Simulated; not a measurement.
# Au on the Al site in Al₂O₃: how the atoms around it move

Au on the Al site in Al₂O₃, a crystal with space group R3̄c: charge state −2, in a supercell of 80 atoms whose total spin moment was set to 2 μB. The atoms were relaxed with PBEsol.

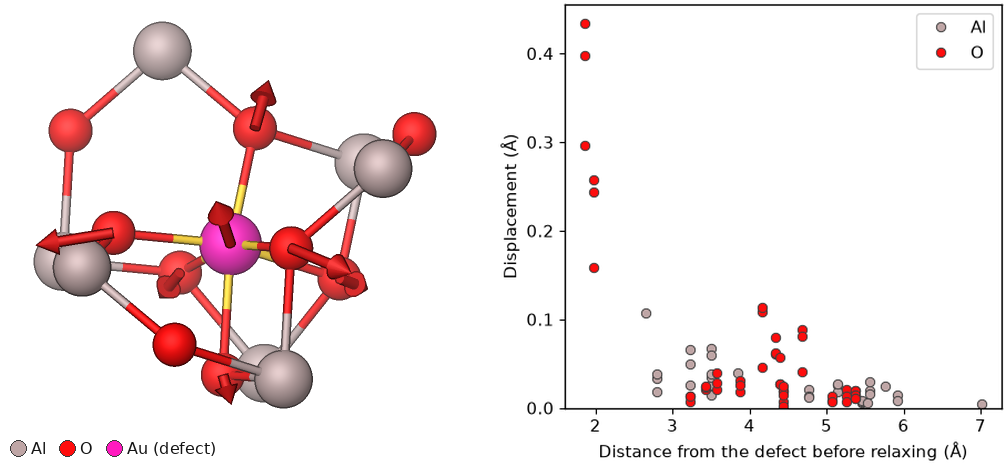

Left: the surroundings of the defect before relaxing, with arrows 3 times as long as the displacements. Right: how far each other atom moves.

The nearest neighbours of the Au atom are six O. Their distance from it grows from 1.92 to 2.27 Å on average. Au itself leaves the site's centre by 0.35 Å. The largest displacement of another atom is 0.43 Å; beyond 4.8 Å, half the shortest distance between a defect and its periodic image, no atom moves by more than 0.03 Å.

Run time: 5 min on 4 threads of Arm Neoverse V1, shared host (relaxation of atoms, PBEsol, spin-polarised, Al31AuO48, 80 atoms, charge -2, k-mesh 1×1×1, cutoff 420 eV).
